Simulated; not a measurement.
# Birefringence of La₂O₃

La₂O₃ in the trigonal space group P3̄m1; a = 3.931 Å and c = 6.112 Å. The run used PBE and spin–orbit coupling, for independent particles, on a mesh of 6 × 6 × 4 k-points.

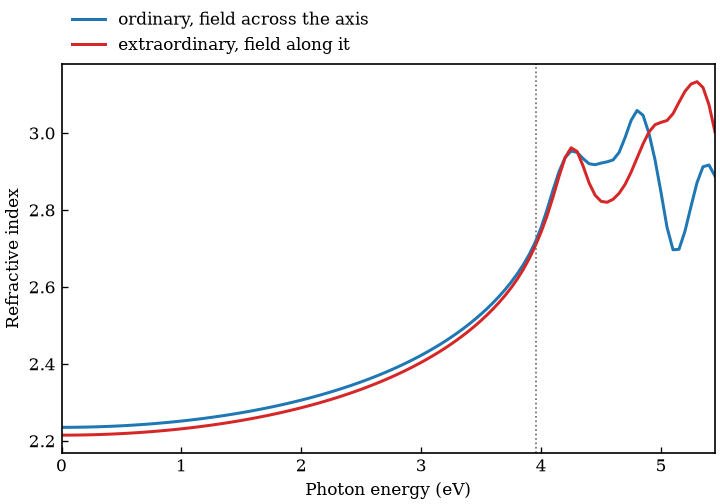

| photon energy (eV) | ordinary | extraordinary | difference |
| --- | --- | --- | --- |
| 0 | 2.235 | 2.215 | −0.020 |
| 1 | 2.252 | 2.231 | −0.021 |
| 2 | 2.306 | 2.286 | −0.020 |
| 3 | 2.422 | 2.404 | −0.018 |

In this calculation the crystal is optically negative below the gap: light polarised along the optic axis sees the lower index, and the difference far below the gap is −0.020. At 3.9 eV, just below the smallest vertical gap on the mesh of 3.96 eV, it is −0.011. The dotted line marks that gap. Local fields are left out. They act differently on the two directions and can change the difference.

Small bumps, above all near the onset, can be left over from the k-mesh. Excitons, which would raise the index near the gap, are left out. Since PBE tends to underestimate gaps, a measured index is probably lower.

The run (SCF and optical response, PBE, spin-orbit, La2O3, 5 atoms, k-mesh 7×7×4, cutoff 420 eV, dense mesh 6×6×4) took 5.6 min on 4 threads of Arm Neoverse V1, shared host.
